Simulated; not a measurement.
# CHGa (triplet): PBE, r2SCAN, B97M-V, PBE0, B3LYP, wB97M-V over vertical spin and charge gaps, cc-pVTZ, part 2 of 3

Gaussian basis; cc-pVTZ, all electrons in the functionals. Earlier steps stand in the parts before.

## Step 16: PBE0, charge 0, singlet

in.yaml

```yaml
crystal:
  periodic: [false, false, false]
  atoms:
    - {symbol: C, position_ang: [0.000000, 0.000000, 1.791800]}
    - {symbol: Ga, position_ang: [0.000000, 0.000000, -0.109800]}
    - {symbol: H, position_ang: [0.000000, 0.000000, -1.682000]}
basis:
  gaussian: {orbitals: cc-pVTZ}
magnetization: {spin_polarized: true, initial_magnetization: 0}
hamiltonian: {xc: {name: PBE0}}
output: {forces: true, orbitals: {seedname: orbitals}}
```

Command:

```
dft run in.yaml --threads 1 --pin off --events-out ev --progress --plain --max-ram 2816MiB --backend cpu
```

Standard output, shortened:

```text
Functional definition: PBE0
  name "PBE0"
  cite "Adamo & Barone, J. Chem. Phys. 110, 6158 (1999) doi:10.1063/1.478522"
  cite "Perdew, Burke & Ernzerhof, Phys. Rev. Lett. 77, 3865 (1996) doi:10.1103/PhysRevLett.77.3865"
  parent pbe
[...]
633 factors; their error is unknown
[...]
mean field -53418.15927692 eV, -1963.0811452979 hartree, gradient 1.4e-5 eV, S^2 1.005774; 7 other end points of the search recorded, 0 dependent functions left out
[...]
reference -53418.15930233 eV, -1963.0811462319 hartree; 19, 19 occupied and 68, 68 virtual orbitals, 633 factors
Total energy: -53418.15930233 eV, -1963.0811462319 hartree
Atom 0 at     0.000000     0.000000     1.791800 Å, force    -0.000000    -0.000000     0.035637 eV/Å
Atom 1 at     0.000000     0.000000    -0.109800 Å, force     0.000000     0.000000    -0.087063 eV/Å
Atom 2 at     0.000000     0.000000    -1.682000 Å, force    -0.000000    -0.000000     0.051426 eV/Å
Dipole moment:     0.000000     0.000000    -0.703357 e Å
```

It took 8 s on 1 thread of AMD EPYC 7R13, shared host.

From the report: ⟨S²⟩ of the determinant 1.006 (pure singlet: 0.00). The determinant is far from a pure spin state, so its energy mixes those of several spin states (harmless only where they are near-degenerate, as at dissociation).

From charge 0, triplet: +28.1 kJ/mol.

## Step 17: PBE0, charge 0, quintet

Edit in.yaml of step 16 so:

```diff
@@ -8,4 +8,4 @@
   gaussian: {orbitals: cc-pVTZ}
-magnetization: {spin_polarized: true, initial_magnetization: 0}
+magnetization: {spin_polarized: true, initial_magnetization: 4}
 hamiltonian: {xc: {name: PBE0}}
-output: {forces: true, orbitals: {seedname: orbitals}}
+output: {orbitals: {seedname: orbitals}}
```

The command is unchanged.

Standard output, shortened:

```text
Functional definition: PBE0
  name "PBE0"
  cite "Adamo & Barone, J. Chem. Phys. 110, 6158 (1999) doi:10.1063/1.478522"
  cite "Perdew, Burke & Ernzerhof, Phys. Rev. Lett. 77, 3865 (1996) doi:10.1103/PhysRevLett.77.3865"
  parent pbe
[...]
633 factors; their error is unknown
[...]
mean field -53415.63938125 eV, -1962.9885408402 hartree, gradient 1.8e-5 eV, S^2 6.004152; 6 other end points of the search recorded, 0 dependent functions left out
reference -53415.63940994 eV, -1962.9885418946 hartree; 21, 17 occupied and 66, 70 virtual orbitals, 633 factors
Total energy: -53415.63940994 eV, -1962.9885418946 hartree
```

It took 8 s on 1 thread of AMD EPYC 7R13, shared host.

From the report: ⟨S²⟩ of the determinant 6.004 (pure quintet: 6.00).

From charge 0, triplet: +271.2 kJ/mol.

The fields below are evaluated on a grid from the run's orbitals.

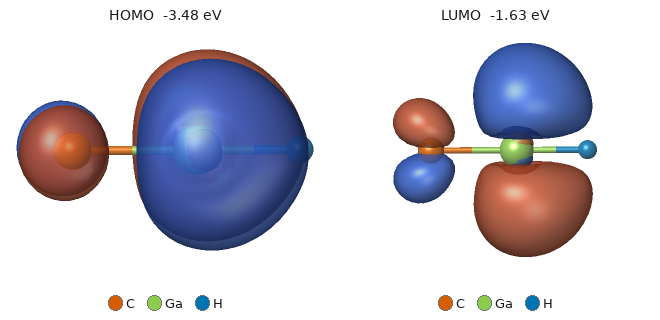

Frontier orbitals at PBE0/cc-pVTZ (alpha spin); each surface holds 70 % of the orbital's density, blue and red mark the sign.

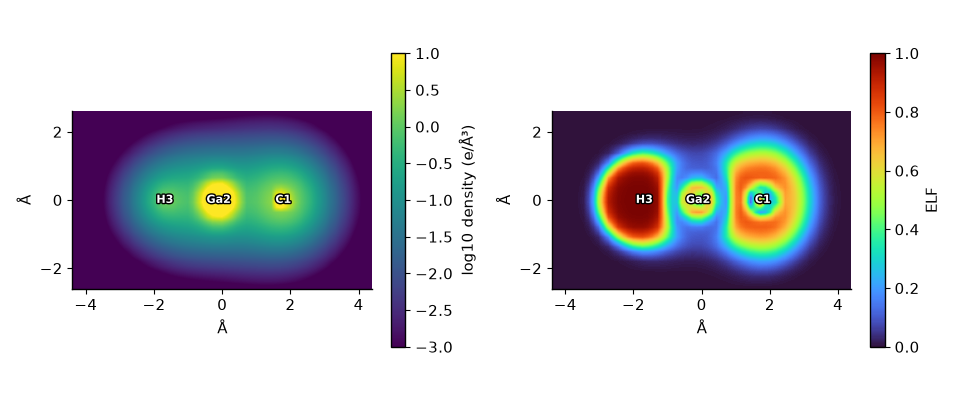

Density (left) and ELF (right) in a plane through or near 3 of the atoms.

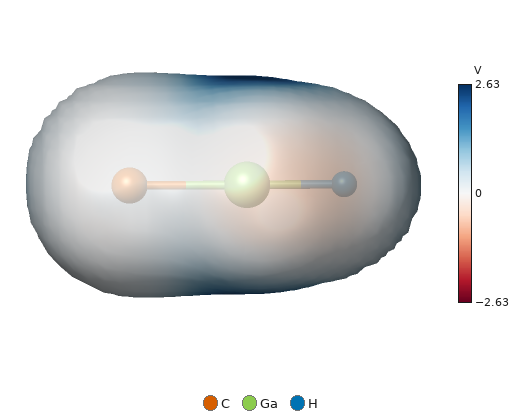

Electrostatic potential on the surface of density 0.002 e/bohr³; red is low, blue high. It runs from -0.53 to 2.63 V.

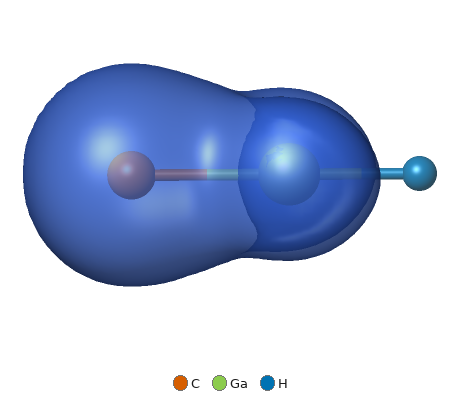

Spin density at ±0.05 e/Å³ (alpha excess blue, beta excess red).

## Step 18: PBE0, charge 1, doublet

Edit in.yaml of step 17 so:

```diff
@@ -8,4 +8,5 @@
   gaussian: {orbitals: cc-pVTZ}
-magnetization: {spin_polarized: true, initial_magnetization: 4}
+total_charge: 1
+magnetization: {spin_polarized: true, initial_magnetization: 1}
 hamiltonian: {xc: {name: PBE0}}
-output: {orbitals: {seedname: orbitals}}
+output: {forces: true, orbitals: {seedname: orbitals}}
```

The command is unchanged.

Standard output, shortened:

```text
Functional definition: PBE0
  name "PBE0"
  cite "Adamo & Barone, J. Chem. Phys. 110, 6158 (1999) doi:10.1063/1.478522"
  cite "Perdew, Burke & Ernzerhof, Phys. Rev. Lett. 77, 3865 (1996) doi:10.1103/PhysRevLett.77.3865"
  parent pbe
[...]
633 factors; their error is unknown
[...]
mean field -53409.69806200 eV, -1962.7702013848 hartree, gradient 5.0e-5 eV, S^2 1.418276; 6 other end points of the search recorded, 0 dependent functions left out
[...]
WARN: the results are in doubt because the forces break the atoms' symmetry
Total energy: -53409.69809145 eV, -1962.7702024670 hartree
Atom 0 at     0.000000     0.000000     1.791800 Å, force    -0.000000     0.019485     1.231814 eV/Å
Atom 1 at     0.000000     0.000000    -0.109800 Å, force     0.000000    -0.043052    -1.816674 eV/Å
Atom 2 at     0.000000     0.000000    -1.682000 Å, force    -0.000000     0.023568     0.584860 eV/Å
Dipole moment:     0.000000    -0.007890    -0.201523 e Å
In doubt: the forces break the atoms' symmetry
```

Run time: 6 s. Hardware: 1 thread of AMD EPYC 7R13, shared host.

From the report: ⟨S²⟩ of the determinant 1.418 (pure doublet: 0.75). The determinant is far from a pure spin state, so its energy mixes those of several spin states (harmless only where they are near-degenerate, as at dissociation). The program marks this result as in doubt; its last lines say why.

From charge 0, triplet: +844.4 kJ/mol.

Orbitals, density, ELF and potential are computed afterwards from the orbital file.

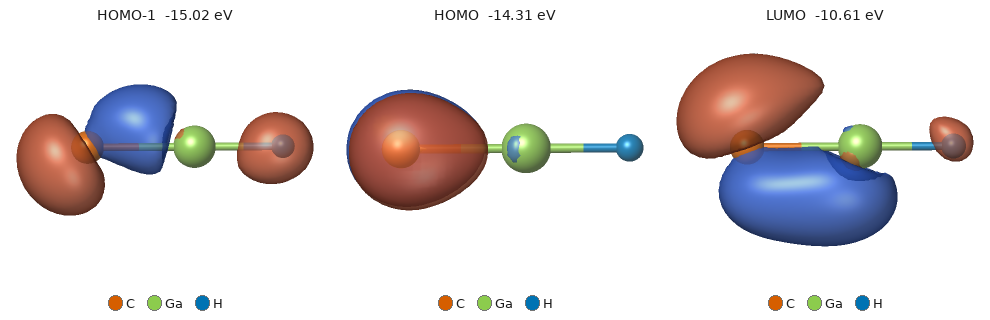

Frontier orbitals at PBE0/cc-pVTZ (alpha spin); each surface holds 70 % of the orbital's density, blue and red mark the sign.

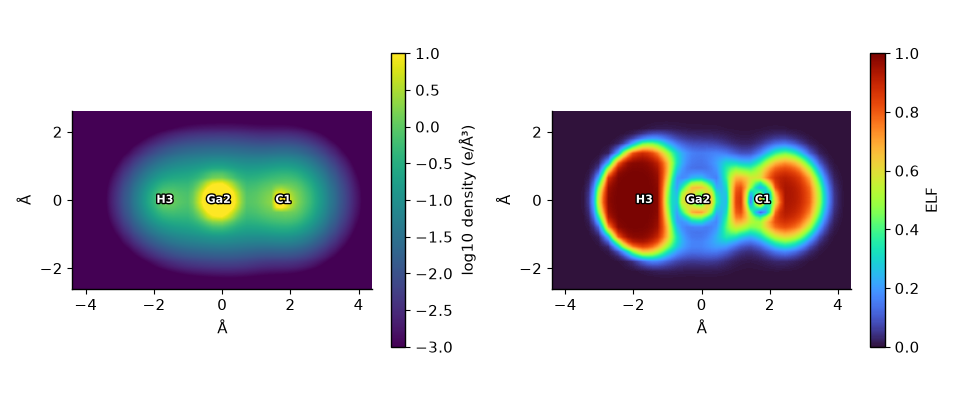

Density (left) and ELF (right) in a plane through or near 3 of the atoms.

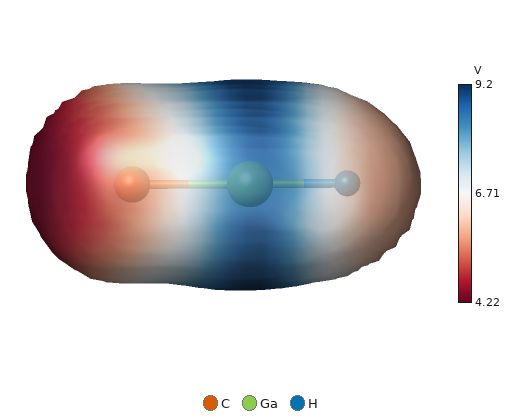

Electrostatic potential on the surface of density 0.002 e/bohr³; red is low, blue high. It runs from 4.22 V near C1 to 9.20 V near Ga2.

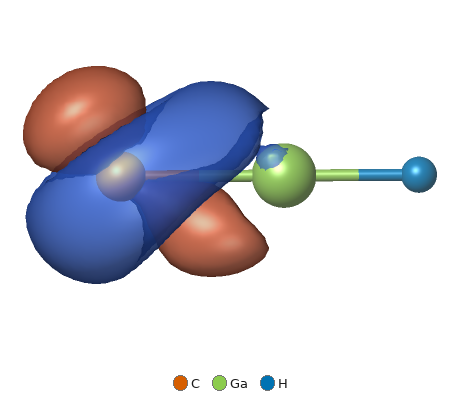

Spin density at ±0.04 e/Å³ (alpha excess blue, beta excess red).

## Step 19: PBE0, charge 1, quartet

Edit in.yaml of step 18 so:

```diff
@@ -9,4 +9,4 @@
 total_charge: 1
-magnetization: {spin_polarized: true, initial_magnetization: 1}
+magnetization: {spin_polarized: true, initial_magnetization: 3}
 hamiltonian: {xc: {name: PBE0}}
-output: {forces: true, orbitals: {seedname: orbitals}}
+output: {orbitals: {seedname: orbitals}}
```

Launched as before.

Standard output, shortened:

```text
Functional definition: PBE0
  name "PBE0"
  cite "Adamo & Barone, J. Chem. Phys. 110, 6158 (1999) doi:10.1063/1.478522"
  cite "Perdew, Burke & Ernzerhof, Phys. Rev. Lett. 77, 3865 (1996) doi:10.1103/PhysRevLett.77.3865"
  parent pbe
[...]
633 factors; their error is unknown
[...]
mean field -53410.04911520 eV, -1962.7831023519 hartree, gradient 3.0e-5 eV, S^2 3.752248; 0 other end points of the search recorded, 0 dependent functions left out
reference -53410.04914599 eV, -1962.7831034834 hartree; 20, 17 occupied and 67, 70 virtual orbitals, 633 factors
Total energy: -53410.04914599 eV, -1962.7831034834 hartree
```

Run time: 1.6 s. Hardware: 1 thread of AMD EPYC 7R13, shared host.

From the report: ⟨S²⟩ of the determinant 3.752 (pure quartet: 3.75).

From charge 0, triplet: +810.6 kJ/mol.

## Step 20: B3LYP, charge 0, triplet

Edit in.yaml of step 19 so:

```diff
@@ -8,5 +8,3 @@
   gaussian: {orbitals: cc-pVTZ}
-total_charge: 1
-magnetization: {spin_polarized: true, initial_magnetization: 3}
-hamiltonian: {xc: {name: PBE0}}
-output: {orbitals: {seedname: orbitals}}
+magnetization: {spin_polarized: true, initial_magnetization: 2}
+hamiltonian: {xc: {name: B3LYP}}
```

The command is unchanged.

Standard output, shortened:

```text
Functional definition: B3LYP
  name "B3LYP"
  cite "Stephens, Devlin, Chabalowski & Frisch, J. Phys. Chem. 98, 11623 (1994) doi:10.1021/j100096a001"
  cite "Becke, Phys. Rev. A 38, 3098 (1988) doi:10.1103/PhysRevA.38.3098"
  cite "Lee, Yang & Parr, Phys. Rev. B 37, 785 (1988) doi:10.1103/PhysRevB.37.785"
  cite "Vosko, Wilk & Nusair, Can. J. Phys. 58, 1200 (1980) doi:10.1139/p80-159"
[...]
616 factors; their error is unknown
[...]
mean field -53428.18502564 eV, -1963.4495847678 hartree, gradient 3.2e-5 eV, S^2 2.004266; 1 other end points of the search recorded, 0 dependent functions left out
reference -53428.18521904 eV, -1963.4495918750 hartree; 20, 18 occupied and 67, 69 virtual orbitals, 616 factors
Total energy: -53428.18521904 eV, -1963.4495918750 hartree
```

Run time: 1.8 s. Hardware: 1 thread of AMD EPYC 7R13, shared host.

From the report: ⟨S²⟩ of the determinant 2.004 (pure triplet: 2.00).

## Step 21: B3LYP, charge 0, singlet

Edit in.yaml of step 20 so:

```diff
@@ -8,3 +8,3 @@
   gaussian: {orbitals: cc-pVTZ}
-magnetization: {spin_polarized: true, initial_magnetization: 2}
+magnetization: {spin_polarized: true, initial_magnetization: 0}
 hamiltonian: {xc: {name: B3LYP}}
```

Launched as before.

Standard output, shortened:

```text
Functional definition: B3LYP
  name "B3LYP"
  cite "Stephens, Devlin, Chabalowski & Frisch, J. Phys. Chem. 98, 11623 (1994) doi:10.1021/j100096a001"
  cite "Becke, Phys. Rev. A 38, 3098 (1988) doi:10.1103/PhysRevA.38.3098"
  cite "Lee, Yang & Parr, Phys. Rev. B 37, 785 (1988) doi:10.1103/PhysRevB.37.785"
  cite "Vosko, Wilk & Nusair, Can. J. Phys. 58, 1200 (1980) doi:10.1139/p80-159"
[...]
616 factors; their error is unknown
[...]
mean field -53427.94144678 eV, -1963.4406334096 hartree, gradient 8.8e-6 eV, S^2 1.004077; 7 other end points of the search recorded, 0 dependent functions left out
reference -53427.94163934 eV, -1963.4406404862 hartree; 19, 19 occupied and 68, 68 virtual orbitals, 616 factors
Total energy: -53427.94163934 eV, -1963.4406404862 hartree
```

Wall time 8.5 s (1 thread of AMD EPYC 7R13, shared host).

From the report: ⟨S²⟩ of the determinant 1.004 (pure singlet: 0.00). The determinant is far from a pure spin state, so its energy mixes those of several spin states (harmless only where they are near-degenerate, as at dissociation).

From charge 0, triplet: +23.5 kJ/mol.

## Step 22: B3LYP, charge 0, quintet

Edit in.yaml of step 21 so:

```diff
@@ -8,3 +8,3 @@
   gaussian: {orbitals: cc-pVTZ}
-magnetization: {spin_polarized: true, initial_magnetization: 0}
+magnetization: {spin_polarized: true, initial_magnetization: 4}
 hamiltonian: {xc: {name: B3LYP}}
```

Launched as before.

Standard output, shortened:

```text
Functional definition: B3LYP
  name "B3LYP"
  cite "Stephens, Devlin, Chabalowski & Frisch, J. Phys. Chem. 98, 11623 (1994) doi:10.1021/j100096a001"
  cite "Becke, Phys. Rev. A 38, 3098 (1988) doi:10.1103/PhysRevA.38.3098"
  cite "Lee, Yang & Parr, Phys. Rev. B 37, 785 (1988) doi:10.1103/PhysRevB.37.785"
  cite "Vosko, Wilk & Nusair, Can. J. Phys. 58, 1200 (1980) doi:10.1139/p80-159"
[...]
616 factors; their error is unknown
[...]
mean field -53425.07848425 eV, -1963.3354214773 hartree, gradient 1.7e-5 eV, S^2 6.003222; 7 other end points of the search recorded, 0 dependent functions left out
reference -53425.07868475 eV, -1963.3354288456 hartree; 21, 17 occupied and 66, 70 virtual orbitals, 616 factors
Total energy: -53425.07868475 eV, -1963.3354288456 hartree
```

Run time: 12 s. Hardware: 1 thread of AMD EPYC 7R13, shared host.

From the report: ⟨S²⟩ of the determinant 6.003 (pure quintet: 6.00).

From charge 0, triplet: +299.7 kJ/mol.

## Step 23: B3LYP, charge 1, doublet

Edit in.yaml of step 22 so:

```diff
@@ -8,3 +8,4 @@
   gaussian: {orbitals: cc-pVTZ}
-magnetization: {spin_polarized: true, initial_magnetization: 4}
+total_charge: 1
+magnetization: {spin_polarized: true, initial_magnetization: 1}
 hamiltonian: {xc: {name: B3LYP}}
```

The command is unchanged.

Standard output, shortened:

```text
Functional definition: B3LYP
  name "B3LYP"
  cite "Stephens, Devlin, Chabalowski & Frisch, J. Phys. Chem. 98, 11623 (1994) doi:10.1021/j100096a001"
  cite "Becke, Phys. Rev. A 38, 3098 (1988) doi:10.1103/PhysRevA.38.3098"
  cite "Lee, Yang & Parr, Phys. Rev. B 37, 785 (1988) doi:10.1103/PhysRevB.37.785"
  cite "Vosko, Wilk & Nusair, Can. J. Phys. 58, 1200 (1980) doi:10.1139/p80-159"
[...]
616 factors; their error is unknown
[...]
mean field -53419.35177222 eV, -1963.1249686918 hartree, gradient 1.2e-5 eV, S^2 1.335146; 6 other end points of the search recorded, 0 dependent functions left out
reference -53419.35198426 eV, -1963.1249764844 hartree; 19, 18 occupied and 68, 69 virtual orbitals, 616 factors
Total energy: -53419.35198426 eV, -1963.1249764844 hartree
```

It took 6 s on 1 thread of AMD EPYC 7R13, shared host.

From the report: ⟨S²⟩ of the determinant 1.335 (pure doublet: 0.75). The determinant is far from a pure spin state, so its energy mixes those of several spin states (harmless only where they are near-degenerate, as at dissociation).

From charge 0, triplet: +852.3 kJ/mol.

## Step 24: B3LYP, charge 1, quartet

Edit in.yaml of step 23 so:

```diff
@@ -9,3 +9,3 @@
 total_charge: 1
-magnetization: {spin_polarized: true, initial_magnetization: 1}
+magnetization: {spin_polarized: true, initial_magnetization: 3}
 hamiltonian: {xc: {name: B3LYP}}
```

The command is unchanged.

Standard output, shortened:

```text
Functional definition: B3LYP
  name "B3LYP"
  cite "Stephens, Devlin, Chabalowski & Frisch, J. Phys. Chem. 98, 11623 (1994) doi:10.1021/j100096a001"
  cite "Becke, Phys. Rev. A 38, 3098 (1988) doi:10.1103/PhysRevA.38.3098"
  cite "Lee, Yang & Parr, Phys. Rev. B 37, 785 (1988) doi:10.1103/PhysRevB.37.785"
  cite "Vosko, Wilk & Nusair, Can. J. Phys. 58, 1200 (1980) doi:10.1139/p80-159"
[...]
616 factors; their error is unknown
[...]
mean field -53419.51369455 eV, -1963.1309192278 hartree, gradient 1.1e-5 eV, S^2 3.752993; 0 other end points of the search recorded, 0 dependent functions left out
reference -53419.51390261 eV, -1963.1309268738 hartree; 20, 17 occupied and 67, 70 virtual orbitals, 616 factors
Total energy: -53419.51390261 eV, -1963.1309268738 hartree
```

Wall time 1.6 s (1 thread of AMD EPYC 7R13, shared host).

From the report: ⟨S²⟩ of the determinant 3.753 (pure quartet: 3.75).

From charge 0, triplet: +836.7 kJ/mol.

## Step 25: wB97M-V, charge 0, triplet

Edit in.yaml of step 24 so:

```diff
@@ -8,4 +8,4 @@
   gaussian: {orbitals: cc-pVTZ}
-total_charge: 1
-magnetization: {spin_polarized: true, initial_magnetization: 3}
-hamiltonian: {xc: {name: B3LYP}}
+magnetization: {spin_polarized: true, initial_magnetization: 2}
+hamiltonian: {xc: {name: wB97M-V}}
+output: {forces: true, orbitals: {seedname: orbitals}}
```

Same command.

Standard output:

```text
Functional definition: wB97M-V
  name "wB97M-V"
  cite "Mardirossian & Head-Gordon, J. Chem. Phys. 144, 214110 (2016) doi:10.1063/1.4952647"
  cite "Becke, J. Chem. Phys. 107, 8554 (1997) doi:10.1063/1.475007"
  cite "Vydrov & Van Voorhis, J. Chem. Phys. 133, 244103 (2010) doi:10.1063/1.3521275"
  # Of w^i u^j: cxij and so on, Table III.
  parameter omega = 0.3/bohr
  parameter cx = 0.15
  parameter cx01 = 1.007
  parameter cx10 = 0.259
  parameter css00 = 0.443
  parameter css04 = -1.437
  parameter css10 = -4.535
  parameter css20 = -3.390
  parameter css43 = 4.278
  parameter cos00 = 1.000
  parameter cos10 = 1.358
  parameter cos20 = 2.924
  parameter cos21 = -8.812
  parameter cos60 = -1.390
  parameter cos61 = 9.142
  parameter b = 6.0
  parameter c = 0.01
  gx(w, u) = 1 - cx + cx01*u + cx10*w
  gss(w, u) = css00 + css04*u^4 + css10*w + css20*w^2 + css43*w^4*u^3
  gos(w, u) = cos00 + cos10*w + (cos20 + cos21*u)*w^2 + (cos60 + cos61*u)*w^6
  exchange = spin_sum(e_x_unif_sr(omega)*gx(b97_w, b97_u_x)) + cx*exact_x_sr(omega) + exact_x_lr(omega)
  correlation = spin_sum(e_c_pw_mod_same_spin*gss(b97_w, b97_u_same))
      + integral(e_c_pw_mod_opposite_spin*gos(b97_w_opposite, b97_u_opposite)) + vv10(b, c)
604 factors; their error is unknown
142 factors; integrals over basis functions are off by at most 2.1e-5 eV
mean field evaluation 1: about -53420.9015 eV, gradient 2.1e1 eV
mean field evaluation 2: about -53420.2518 eV, gradient 2.3e1 eV
mean field evaluation 4: about -53423.2031 eV, gradient 3.8e-1 eV
mean field evaluation 8: about -53423.3200 eV, gradient 3.9e-2 eV
mean field evaluation 16: about -53423.3201 eV, gradient 4.1e-5 eV
mean field -53423.32010187 eV, -1963.2708021166 hartree, gradient 4.1e-5 eV, S^2 2.007576; 1 other end points of the search recorded, 0 dependent functions left out
the calculation of the forces begins
reference -53423.32013993 eV, -1963.2708035153 hartree; 20, 18 occupied and 67, 69 virtual orbitals, 604 factors
Total energy: -53423.32013993 eV, -1963.2708035153 hartree
Atom 0 at     0.000000     0.000000     1.791800 Å, force    -0.000000    -0.000000    -0.137722 eV/Å
Atom 1 at     0.000000     0.000000    -0.109800 Å, force     0.000000    -0.000000    -0.082302 eV/Å
Atom 2 at     0.000000     0.000000    -1.682000 Å, force     0.000000     0.000000     0.220024 eV/Å
Dipole moment:     0.000000     0.000000    -0.745898 e Å
```

It took 7.5 s on 1 thread of AMD EPYC 7R13, shared host; peak memory 0.26 GiB.

From the report: ⟨S²⟩ of the determinant 2.008 (pure triplet: 2.00).

## Step 26: wB97M-V, charge 0, singlet

Edit in.yaml of step 25 so:

```diff
@@ -8,3 +8,3 @@
   gaussian: {orbitals: cc-pVTZ}
-magnetization: {spin_polarized: true, initial_magnetization: 2}
+magnetization: {spin_polarized: true, initial_magnetization: 0}
 hamiltonian: {xc: {name: wB97M-V}}
```

Launched as before.

Standard output:

```text
Functional definition: wB97M-V
  name "wB97M-V"
  cite "Mardirossian & Head-Gordon, J. Chem. Phys. 144, 214110 (2016) doi:10.1063/1.4952647"
  cite "Becke, J. Chem. Phys. 107, 8554 (1997) doi:10.1063/1.475007"
  cite "Vydrov & Van Voorhis, J. Chem. Phys. 133, 244103 (2010) doi:10.1063/1.3521275"
  # Of w^i u^j: cxij and so on, Table III.
  parameter omega = 0.3/bohr
  parameter cx = 0.15
  parameter cx01 = 1.007
  parameter cx10 = 0.259
  parameter css00 = 0.443
  parameter css04 = -1.437
  parameter css10 = -4.535
  parameter css20 = -3.390
  parameter css43 = 4.278
  parameter cos00 = 1.000
  parameter cos10 = 1.358
  parameter cos20 = 2.924
  parameter cos21 = -8.812
  parameter cos60 = -1.390
  parameter cos61 = 9.142
  parameter b = 6.0
  parameter c = 0.01
  gx(w, u) = 1 - cx + cx01*u + cx10*w
  gss(w, u) = css00 + css04*u^4 + css10*w + css20*w^2 + css43*w^4*u^3
  gos(w, u) = cos00 + cos10*w + (cos20 + cos21*u)*w^2 + (cos60 + cos61*u)*w^6
  exchange = spin_sum(e_x_unif_sr(omega)*gx(b97_w, b97_u_x)) + cx*exact_x_sr(omega) + exact_x_lr(omega)
  correlation = spin_sum(e_c_pw_mod_same_spin*gss(b97_w, b97_u_same))
      + integral(e_c_pw_mod_opposite_spin*gos(b97_w_opposite, b97_u_opposite)) + vv10(b, c)
604 factors; their error is unknown
142 factors; integrals over basis functions are off by at most 2.1e-5 eV
mean field evaluation 1: about -53419.8848 eV, gradient 2.0e1 eV
mean field evaluation 2: about -53418.8039 eV, gradient 2.4e1 eV
mean field evaluation 4: about -53422.2183 eV, gradient 6.1e-1 eV
mean field evaluation 8: about -53422.2256 eV, gradient 3.0e-2 eV
mean field evaluation 16: about -53422.4316 eV, gradient 6.3e-1 eV
mean field evaluation 32: about -53422.2173 eV, gradient 2.5e-1 eV
mean field evaluation 64: about -53422.0483 eV, gradient 4.2e0 eV
mean field -53422.90861729 eV, -1963.2556803375 hartree, gradient 2.2e-5 eV, S^2 1.001830; 6 other end points of the search recorded, 0 dependent functions left out
the calculation of the forces begins
reference -53422.90865561 eV, -1963.2556817455 hartree; 19, 19 occupied and 68, 68 virtual orbitals, 604 factors
Total energy: -53422.90865561 eV, -1963.2556817455 hartree
Atom 0 at     0.000000     0.000000     1.791800 Å, force     0.000000     0.000000    -0.270169 eV/Å
Atom 1 at     0.000000     0.000000    -0.109800 Å, force     0.000000    -0.000000    -0.042910 eV/Å
Atom 2 at     0.000000     0.000000    -1.682000 Å, force     0.000000     0.000000     0.313079 eV/Å
Dipole moment:    -0.000000     0.000000    -0.717768 e Å
```

Run time: 26 s. Hardware: 1 thread of AMD EPYC 7R13, shared host; peak memory 0.31 GiB.

From the report: ⟨S²⟩ of the determinant 1.002 (pure singlet: 0.00). The determinant is far from a pure spin state, so its energy mixes those of several spin states (harmless only where they are near-degenerate, as at dissociation).

From charge 0, triplet: +39.7 kJ/mol.

(Part 2 of 3 ends here.)
